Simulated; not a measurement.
# ZrB: crystal structure

ZrB (space group Fm3̄m, No. 225), with a = 4.903 Å. The picture shows the structure after relaxing cell and atoms with r²SCAN with rVV10 dispersion.

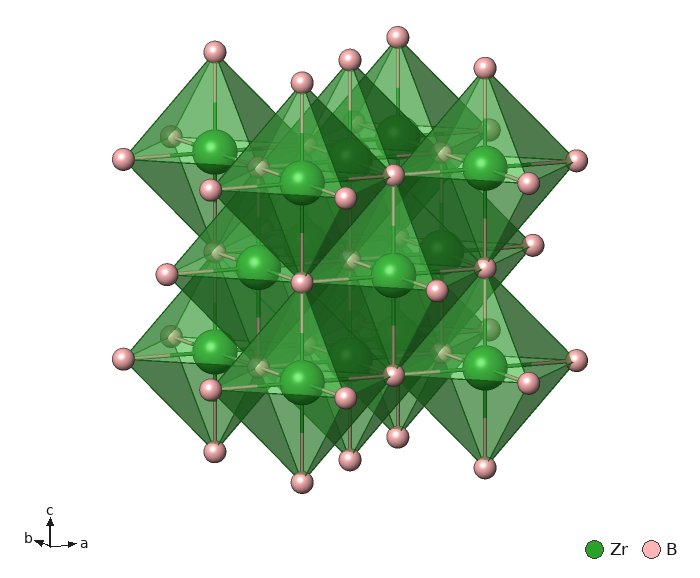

The Zr atoms sit inside the shaded polyhedra. Thin lines mark the conventional cell. Atoms beyond the cell are drawn where they complete the neighbours of those inside.

Each Zr has six B neighbours, 2.45 Å away, at the corners of a regular octahedron. The ZrB₆ octahedra share edges and corners with one another. Each B is bound to six Zr. The bonds link all atoms into one three-dimensional net.

The conventional cell holds 4 formula units in 117.8 Å³, which makes a density of 5.75 g/cm³.

Cost of the run (cell relaxation, r2SCAN+rVV10, ZrB, 2 atoms, k-mesh 16×16×16, cutoff 500 eV): 5.1 s of wall time on 4 threads of AMD EPYC 9R45 (Zen 5), shared host.
